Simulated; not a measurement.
NbIr$_{3}$: single-point calculation

- system: NbIr$_{3}$ (Pm-3m, 4 atoms in the cell)
- method: DFT, PBE, plane waves, PAW, spin-polarised

The structure derives from an entry of the Crystallography Open Database. Figures and captions count atoms from 1; the log counts them from 0 in places.

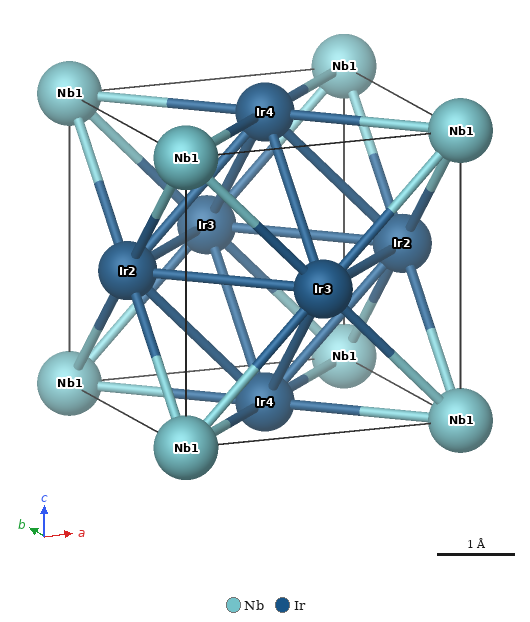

Fig. 1: The structure as given in the input (ball-and-stick view of the cell of the calculation, seen slightly off an axis; atoms are numbered from 1 in the order of the input). An atom can appear more than once, as a periodic image.

Key numbers

| quantity | value |
| --- | --- |
| outcome | converged |
| space group (tolerance 0.01 Å) | Pm-3m (221) |
| electrons treated | 64 |
| free energy | −40360.6460 eV |
| Fermi energy | 24.149 eV |
| net moment of the cell | 0.00 μB |
| integrated absolute moment | 0.00 μB |
| pressure | 8.02 GPa |
| largest force (length of the vector) | under 0.001 eV/Å |
| hardware | 4 threads of Arm Neoverse V2, 24 GiB of memory available, shared host |
| wall time | 58 s (CPU time 3.8 min) |
| peak memory | 1.3 GiB |

Settings chosen away from the usual ones: magnetization = {"spin_polarized": true}. Warnings of the run: some starting moments were not kept. Spin–orbit coupling is left out, which matters for Ir. The cell is under a pressure of 8.0 GPa at this level, so it is not at its equilibrium volume.

Input
```yaml
crystal:
  lattice:
    - [3.8900006829, 0.0, 0.0]
    - [0.0, 3.8900006829, 0.0]
    - [0.0, 0.0, 3.8900006829]
  atoms:
    - { symbol: Nb, position: [0.0, 0.0, 0.0], spin: -0.5 }
    - { symbol: Ir, position: [0.0, 0.5, 0.5], spin: 0.5 }
    - { symbol: Ir, position: [0.5, 0.0, 0.5], spin: -2.0 }
    - { symbol: Ir, position: [0.5, 0.5, 0.0], spin: 2.0 }
basis:
  ecutwfc: 420
  ecutrho_ratio: 4
kpoints:
  mp_grid: { grid: [10, 10, 10] }
hamiltonian:
  xc: pbe
scf:
  occupations: { method: gaussian, width: 0.05 }
output:
  forces: true
  stress: true
  write_density: true
  write_potential: true
  elf: true
  volumetric_format: npy
magnetization:
  spin_polarized: true
```

Launched with:
```bash
dft run input.yaml --threads 4 --pin off --max-ram 9216MiB --backend cpu --events-out ev --progress --plain --runs-dir out
```

What the program printed
```
Engine: dft, aarch64-unknown-linux-gnu
Pseudopotentials: kind: paw
Pseudopotential: Nb, paw, valence charge 13, recommended cutoff 420 eV (normal), Nb.paw
Pseudopotential: Ir, paw, valence charge 17, recommended cutoff 420 eV (normal), Ir.paw
Functional definition: PBE
  parameter kappa = 0.804
  parameter beta = 0.06672455060314922
  exchange = pbe_x(kappa = kappa, mu = beta*pi^2/3)
  correlation = pbe_c(beta = beta)
Crystal: 4 atoms, lattice volume = 58.864 Å³
Basis set: ecut = 420 eV, 1189 PW (Γ), exchange–correlation on 54×54×54 points (8 copies of the dense FFT grid, shifted against one another)
Bands: 42, of which v1, the nominal top of the filled ones, is band 32 counted from 1 (31 counted from 0)
Symmetry: 8 space group operations
Space group: Pmmm (ITA 47), of the structure as read, at distance tolerance 3.9e-5 Å
Magnetic group: BNS 47.249 (UNI 347), of the structure as read, at distance tolerance 3.9e-5 Å
k-points: 216 of 1000
Non-local potential: Nb, projectors of the file, l = 0: 3, l = 1: 2, l = 2: 2, l = 3: 1
Non-local potential: Ir, projectors of the file, l = 0: 3, l = 1: 2, l = 2: 2, l = 3: 1
PAW form: soft (Blöchl's): semilocal exchange-correlation on the pseudo side does not see the compensation charge
PAW one-centre angular grid: Nb, 590 points (default); XC on 64 Gauss nodes
PAW one-centre angular grid: Ir, 590 points (default); XC on 64 Gauss nodes
Initial density: superposition of atomic densities (chi_scale 0.1, normalization cell, long waves kept (reshape's long-wave potential 0.00 eV rms))
Starting moments: Σ|m| = 5 μB on 4 of 4 sites
Starting magnetic order: compensated ferrimagnet; no operation exchanges its spin sublattices
Initial wavefunctions: pseudopotential atomic-orbital guess
Functional: x = pbe(κ = 0.804, μ = 0.2195149727645171), c = pbe(β = 0.06672455060314922)
SCF iter   1: F=—  HF=-40362.234148 eV  |F-HF|=—  |Δ(HF+E_count)|=         —  Δρ=7.37e-2 (↑7.37e-2 ↓7.13e-2)  dr2=3.16e0  dr2_m=2.00e0  M=0.002 μB ∫|m|=0.520 μB  β_m=0.30  ethr=3.10e-3  ⟨swp⟩=5.4  Hψ=59848  notcnv=0  defer=185
Mixer restart at iter 1: flushing history
preconditioner: auto → Kerker (q_TF=auto, 2.767 Å⁻¹)  [metal: Δε(μ)=0.008 eV  Ē_g=8.116 eV  σ=0.050 eV  W_gap=0.09  n_scr=18 (ndim 8)  ℏωp=27.4 eV  f_vac=0.000  D(μ)=1.21/eV (n_scr^D=6)]
spin=Collinear: Kerker preconditioning applied to the charge; magnetization (m = ρ↑ − ρ↓) channel mixes plain (no charge-response kernel on spin).
SCF iter   2: F=—  HF=-40361.013086 eV  |F-HF|=—  |Δ(HF+E_count)|=    1.22e0  Δρ=5.24e-2 (↑5.24e-2 ↓5.16e-2)  dr2=1.44e0  dr2_m=1.06e0  M=0.006 μB ∫|m|=0.397 μB  β_m=0.65  ethr=3.10e-3  ⟨swp⟩=2.0  Hψ=24556  notcnv=0  defer=1255
SCF iter   3: F=—  HF=-40360.650030 eV  |F-HF|=—  |Δ(HF+E_count)|=   3.63e-1  Δρ=9.69e-3 (↑8.50e-3 ↓9.69e-3)  dr2=2.74e-1  dr2_m=1.11e-2  M=0.003 μB ∫|m|=0.066 μB  β_m=0.82  ethr=2.25e-3  ⟨swp⟩=2.0  Hψ=29015  notcnv=0  defer=1283
SCF iter   4: F=—  HF=-40360.617090 eV  |F-HF|=—  |Δ(HF+E_count)|=   3.29e-2  Δρ=3.32e-3 (↑3.32e-3 ↓3.25e-3)  dr2=2.62e-2  dr2_m=3.38e-5  M=-0.000 μB ∫|m|=0.005 μB  β_m=0.90  ethr=4.28e-4  ⟨swp⟩=2.5  Hψ=31558  notcnv=0  defer=1322
SCF iter   5: F=—  HF=-40360.642702 eV  |F-HF|=—  |Δ(HF+E_count)|=   2.56e-2  Δρ=1.40e-3 (↑1.40e-3 ↓1.30e-3)  dr2=7.47e-3  dr2_m=1.59e-5  M=0.000 μB ∫|m|=0.002 μB  β_m=0.95  ethr=4.10e-5  ⟨swp⟩=2.1  Hψ=27822  notcnv=0  defer=1322
SCF iter   6: F=—  HF=-40360.646010 eV  |F-HF|=—  |Δ(HF+E_count)|=   3.31e-3  Δρ=4.57e-4 (↑4.57e-4 ↓4.17e-4)  dr2=9.72e-4  dr2_m=1.58e-6  M=0.000 μB ∫|m|=0.001 μB  β_m=0.97  ethr=1.17e-5  ⟨swp⟩=2.0  Hψ=26736  notcnv=0  defer=1322
SCF iter   7: F=—  HF=-40360.646017 eV  |F-HF|=—  |Δ(HF+E_count)|=   7.30e-6  Δρ=5.26e-5 (↑5.26e-5 ↓5.21e-5)  dr2=7.19e-6  dr2_m=1.05e-7  M=0.000 μB ∫|m|=0.000 μB  β_m=0.99  ethr=1.52e-6  ⟨swp⟩=2.0  Hψ=24300  notcnv=0  defer=1322
SCF iter   8: F=—  HF=-40360.646019 eV  |F-HF|=—  |Δ(HF+E_count)|=   1.99e-6  Δρ=1.56e-5 (↑1.56e-5 ↓1.51e-5)  dr2=7.40e-7  dr2_m=8.92e-10  M=0.000 μB ∫|m|=0.000 μB  β_m=0.99  ethr=1.12e-8  ⟨swp⟩=2.0  Hψ=25498  notcnv=0  defer=1322
SCF iter   9: F=—  HF=-40360.646019 eV  |F-HF|=—  |Δ(HF+E_count)|=   1.54e-7  Δρ=7.70e-6 (↑7.19e-6 ↓7.70e-6)  dr2=2.04e-7  dr2_m=7.14e-10  M=-0.000 μB ∫|m|=0.000 μB  β_m=1.00  ethr=1.16e-9  ⟨swp⟩=2.0  Hψ=24634  notcnv=0  defer=1322
SCF iter  10: F=—  HF=-40360.646019 eV  |F-HF|=—  |Δ(HF+E_count)|=   8.43e-8  Δρ=2.52e-6 (↑2.12e-6 ↓2.52e-6)  dr2=2.16e-8  dr2_m=1.93e-10  M=-0.000 μB ∫|m|=0.000 μB  β_m=1.00  ethr=3.19e-10  ⟨swp⟩=2.0  Hψ=24335  notcnv=0  defer=1322
SCF iter  11: F=-40360.646019 eV  HF=-40360.646019 eV  |F-HF|=1.15e-8  |Δ(HF+E_count)|=   2.83e-9  Δρ=1.57e-6 (↑1.55e-6 ↓1.57e-6)  dr2=1.26e-8  dr2_m=1.98e-12  M=-0.000 μB ∫|m|=0.000 μB  ethr=3.38e-11  ⟨swp⟩=10.2  Hψ=100371  notcnv=0
SCF 1 converged in 11 iterations: F = -40360.646019 eV  dr2 = 1.26e-8
  greatest PAW one-centre occupation: 1.000 electrons in one spin orbital (limit 2), on the Ir atom at site 2 (counted from 0), in its partial waves of l = 0
```

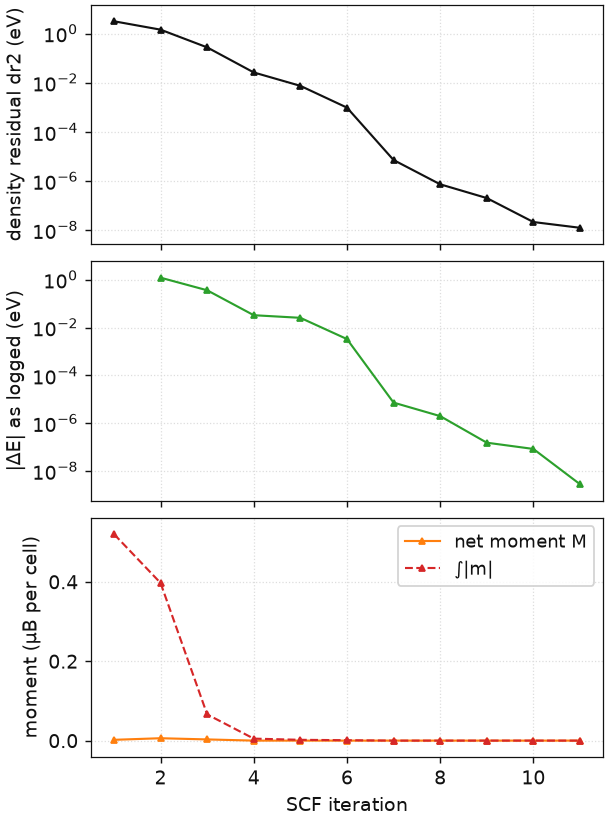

Fig. 2: Convergence of the self-consistent field: density residual dr2, size of the energy change and magnetic moment against the SCF iteration. The residual falls at every step. The net moment stays at 0.0 μB per cell, and ∫|m| falls to zero.

```
WARN: the starting moments were not kept: the SCF closed with an absolute magnetisation of 2.8e-6 μB, where they sum to 5 μB in size (4 sites). That is at most 0.1 of that sum. Measured as dr2_m measures the in/out step, that magnetisation stands 7.7e-13 eV from none, at or under the dr2_threshold of 1.0e-7 eV: it is no larger than a step whose dr2_m would equal this threshold. The system may hold no moment; this SCF shows only that its start led to no more than that. To try another start: raise the starting moments (crystal.atoms[].spin, magnetization.per_species, magnetization.initial_magnetization, or on a non-collinear deck that types none of these the spinor_matrix: blocks that start its atoms; where the total moment is fixed, keep their sum and leave initial_magnetization as it is; typed ones take the place of any that the run laid by itself, positive ones on a crystal's lanthanoids without a Hubbard term where scf.initial_density.shell_occupations: [] is typed) or, if the notice of its spin-set hold's release reads "site moments contracting" or "site moments show no strong build", lengthen the hold (scf.mixing.spin_hold: { on: { confirm: 4 } }). Each may lead to a state that holds a moment. A second SCF, from the converged charge density, with the starting moments and any scf.initial_density.shell_occupations laid on it anew, would have followed, and was not run: the deck does not ask for one (magnetization.retry_lost_moments is false, the default). To let it run, set magnetization.retry_lost_moments: true and run the deck again, where that key's refused combinations let it; where memory then withholds it, that run's warning says so.
SCF converged after 11 iterations
Magnetization: -0.0000 μB (32.0000 up, 32.0000 down)
Absolute magnetization: 0.0000 μB (∫|ρ↑−ρ↓|, with the PAW one-centre terms)
Spin contamination: 0.0000 ħ² per cell (⟨S²⟩ above its minimum at these occupations)
Per-site moments (μB) at R_I (Å): [(5.09180121732738e-7, 1.1346414179507922), (-4.74198674124242e-7, 1.1346414179507922), (3.5595422189125036e-7, 1.1346414179507922), (-9.808341538226688e-7, 1.1346414179507922)]
Free energy (F): -40360.646019 eV
Harris-Foulkes:  -40360.646019 eV  (|F-HF|=1.15e-8)
Internal energy: -40360.643102 eV  (E = F + TS)
E sigma→0 (E₀):  -40360.644560 eV
Entropy (-TS):   -0.002917 eV (-0.729 meV/atom)
Fermi energy:    24.149103 eV
--- Per-component energies (eV) ---
  E_band       = -317.946041
  E_kinetic    = 2266.669929
  E_local      = -3994.817435  (includes V_loc(G=0)·N_el)
  E_nonlocal   = 335.092616
  E_hartree    = 1497.461429
  E_xc         = -982.370492
  E_vxc        = -1117.142567  (∫ρ·V_xc dr)
  E_paw        = -30743.028743  (= ΣΔE_a)
  E_vpaw       = -802.674525  (= ΣTr[D̂ρ^β])
  E_aug_tail   = 0.000174  (compensation charges beyond the density's cutoff)
  E_ewald      = -8739.650580
  E_smearing   = -0.002917  (= −TS)
  E_closure    = -0.000000  (closes the sum)
  Σ components = -40360.646019   (vs F -40360.646019, Δ=0.00e0)
--- Forces (eV/Å), atoms counted from 1 ---
  atom   1  Nb     0.00000000     0.00000000     0.00000000
  atom   2  Ir     0.00000000     0.00000000     0.00000000
  atom   3  Ir     0.00000000     0.00000000     0.00000000
  atom   4  Ir     0.00000000     0.00000000     0.00000000
  max |Σ_I F_I| component: 2.52e-29 eV/Å
--- Stress (GPa, compression-positive) ---
        8.016362       0.000000       0.000000
        0.000000       8.016376       0.000000
        0.000000       0.000000       8.016381
  P = ⅓ Tr σ = 8.0164 GPa (80.164 kbar)
--- Band table (eV; the first three rows and the last of 432) ---
  k-point 0 ↑: bands = ["-68.2970", "-68.2419", "-68.2419", "-31.3497", "-25.4006", "-25.4006", "-25.4006", "-25.1192", "-25.1192", "-25.1192", "-24.9320", "-24.9320", "-24.9320", "-7.4137", "-7.4137", "-7.4137", "14.2384", "16.9890", "16.9890", "17.2182", "17.6305", "17.6305", "17.6305", "21.1374", "21.1375", "21.1375", "23.6531", "23.6531", "25.1281", "25.7626", "25.7626", "25.7627", "26.5956", "26.5956", "26.5956", "27.1231", "27.1231", "28.2507", "28.2507", "28.2507", "35.0102", "35.0102"]
  k-point 1 ↑: bands = ["-68.2958", "-68.2431", "-68.2419", "-31.3502", "-25.3940", "-25.3940", "-25.3893", "-25.1211", "-25.1211", "-25.1198", "-24.9435", "-24.9368", "-24.9368", "-7.4222", "-7.4155", "-7.4155", "14.3857", "17.0745", "17.1097", "17.3140", "17.6924", "17.7339", "17.7339", "21.0245", "21.2136", "21.2136", "23.5154", "23.6798", "24.8659", "24.8659", "24.9693", "25.7632", "25.8686", "26.7834", "26.7834", "27.0038", "27.1087", "28.2418", "28.7297", "28.7297", "33.7919", "35.2442"]
  k-point 2 ↑: bands = ["-68.2924", "-68.2465", "-68.2419", "-31.3514", "-25.3755", "-25.3755", "-25.3564", "-25.1273", "-25.1273", "-25.1214", "-24.9767", "-24.9495", "-24.9495", "-7.4444", "-7.4201", "-7.4201", "14.8142", "17.2951", "17.4577", "17.5923", "17.8742", "18.0412", "18.0412", "20.7122", "21.4298", "21.4298", "23.1265", "23.6008", "23.6008", "23.7391", "24.4995", "24.5008", "25.7646", "26.2697", "26.2697", "26.6977", "26.7119", "28.2207", "29.9690", "29.9690", "32.8598", "35.4869"]
  k-point 215 ↓: bands = ["-68.2601", "-68.2601", "-68.2600", "-31.3444", "-25.5352", "-25.3672", "-25.3671", "-25.3671", "-24.9586", "-24.9586", "-24.9586", "-24.9435", "-24.9435", "-7.4425", "-7.4425", "-7.4425", "16.7807", "16.7807", "16.7807", "17.6683", "20.4948", "20.4948", "20.4948", "21.0890", "21.0890", "21.0890", "21.5778", "21.5778", "23.6240", "24.4108", "24.4108", "24.4108", "25.1908", "25.1908", "25.1908", "26.8786", "26.8786", "26.8786", "27.3155", "27.3155", "32.3535", "32.3535"]
```

File rho_z.tsv
```
# z_ang	rho[e/angstrom^3]	rho_spin[e/angstrom^3]
# format = dft-planar-average/11
# lattice	3.890000683	0.000000000	0.000000000
# lattice	0.000000000	3.890000683	0.000000000
# lattice	0.000000000	0.000000000	3.890000683
# sites	4
# site	41	0.000000000	0.000000000	0.000000000
# site	77	0.000000000	1.945000341	1.945000341
# site	77	1.945000341	0.000000000	1.945000341
# site	77	1.945000341	1.945000341	0.000000000
0.000000	1.615545e0	1.003617e-10
0.144074	1.554738e0	-7.739139e-9
0.288148	1.375527e0	-2.294310e-8
0.432222	1.105588e0	-3.025412e-8
0.576296	8.167403e-1	-2.361458e-8
0.720370	5.924095e-1	-9.033044e-9
0.864445	4.775051e-1	4.270650e-9
1.008519	4.667463e-1	1.212527e-8
1.152593	5.556385e-1	1.527658e-8
1.296667	7.670622e-1	1.717179e-8
1.440741	1.089281e0	2.051644e-8
1.584815	1.446016e0	1.636330e-8
1.728889	1.734645e0	-6.893175e-9
1.872963	1.888259e0	-3.436082e-8
2.017037	1.888259e0	-3.436082e-8
2.161111	1.734645e0	-6.893175e-9
2.305186	1.446016e0	1.636330e-8
2.449260	1.089281e0	2.051644e-8
2.593334	7.670622e-1	1.717179e-8
2.737408	5.556385e-1	1.527658e-8
2.881482	4.667463e-1	1.212527e-8
3.025556	4.775051e-1	4.270650e-9
3.169630	5.924095e-1	-9.033044e-9
3.313704	8.167403e-1	-2.361458e-8
3.457778	1.105588e0	-3.025412e-8
3.601852	1.375527e0	-2.294310e-8
3.745927	1.554738e0	-7.739139e-9
```

File v_z.tsv
```
# z_ang	v_es[eV]	v_tot_up[eV]	v_tot_dn[eV]
# format = dft-planar-average/11
# xc	pbe
# density_cutoff_ev	1680
# datasets	Nb=:simpson_from_first_knot:soft	Ir=:simpson_from_first_knot:soft
# lattice	3.890000683	0.000000000	0.000000000
# lattice	0.000000000	3.890000683	0.000000000
# lattice	0.000000000	0.000000000	3.890000683
# sites	4
# site	41	0.000000000	0.000000000	0.000000000
# site	77	0.000000000	1.945000341	1.945000341
# site	77	1.945000341	0.000000000	1.945000341
# site	77	1.945000341	1.945000341	0.000000000
0.000000	2.525117e0	-1.299359e1	-1.299359e1
0.144074	3.291166e0	-1.207918e1	-1.207917e1
0.288148	5.475987e0	-9.446258e0	-9.446257e0
0.432222	8.739254e0	-5.479519e0	-5.479519e0
0.576296	1.255015e1	-8.409278e-1	-8.409275e-1
0.720370	1.616339e1	3.531503e0	3.531503e0
0.864445	1.872480e1	6.584084e0	6.584084e0
1.008519	1.939875e1	7.311691e0	7.311691e0
1.152593	1.791080e1	5.386253e0	5.386253e0
1.296667	1.492068e1	1.601785e0	1.601786e0
1.440741	1.137624e1	-2.896520e0	-2.896520e0
1.584815	8.071791e0	-7.102342e0	-7.102342e0
1.728889	5.554429e0	-1.028264e1	-1.028264e1
1.872963	4.191259e0	-1.197974e1	-1.197974e1
2.017037	4.191259e0	-1.197974e1	-1.197974e1
2.161111	5.554429e0	-1.028264e1	-1.028264e1
2.305186	8.071791e0	-7.102342e0	-7.102342e0
2.449260	1.137624e1	-2.896520e0	-2.896520e0
2.593334	1.492068e1	1.601785e0	1.601786e0
2.737408	1.791080e1	5.386253e0	5.386253e0
2.881482	1.939875e1	7.311691e0	7.311691e0
3.025556	1.872480e1	6.584084e0	6.584084e0
3.169630	1.616339e1	3.531503e0	3.531503e0
3.313704	1.255015e1	-8.409278e-1	-8.409275e-1
3.457778	8.739254e0	-5.479519e0	-5.479519e0
3.601852	5.475987e0	-9.446258e0	-9.446257e0
3.745927	3.291166e0	-1.207918e1	-1.207917e1
```

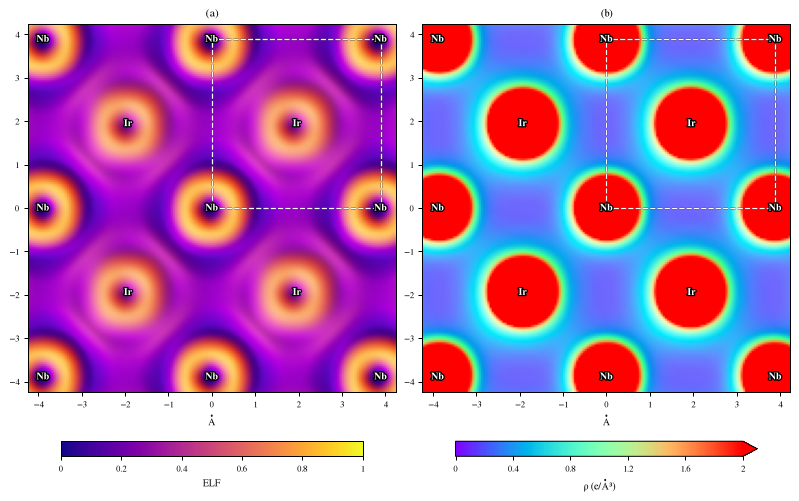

Fig. 3: (a) electron localisation function; (b) valence electron density on the (100) plane of the conventional cell. Atoms in the plane: Nb and Ir. Nb–Ir (2.75 Å): the density is about 0.39 e/Å³ at the midpoint; the ELF is about 0.30 at the midpoint; no shared electron pair. Away from the nuclei the density in this plane falls to 0.19 e/Å³ at its lowest. The strong features right at Nb and Ir lie inside the PAW spheres (semicore, d or f shells) and say nothing about bonding. Core electrons are frozen (PAW), so the fields are smoothed inside the atomic spheres.

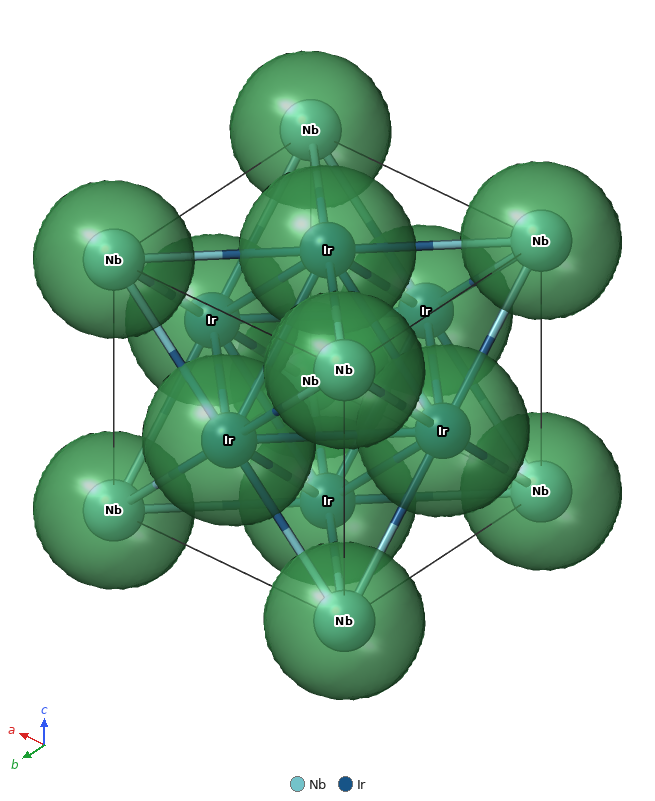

Fig. 4: Isosurface of the valence pseudo-density at 0.6 e/Å³ (green), seen at an oblique angle. Sticks mark near contacts. The outline is the cell set on symmetry axes. At this value the density breaks into separate islands; it holds about 80 % of the electrons treated as valence (semicore included). It is pinched off along the Nb–Ir (2.75 Å) and Ir–Ir (2.75 Å) contacts. On the grid the lowest density along these lines, outside the cores, is 0.37 e/Å³ (Nb–Ir, 2.75 Å) and 0.43 e/Å³ (Ir–Ir, 2.75 Å).
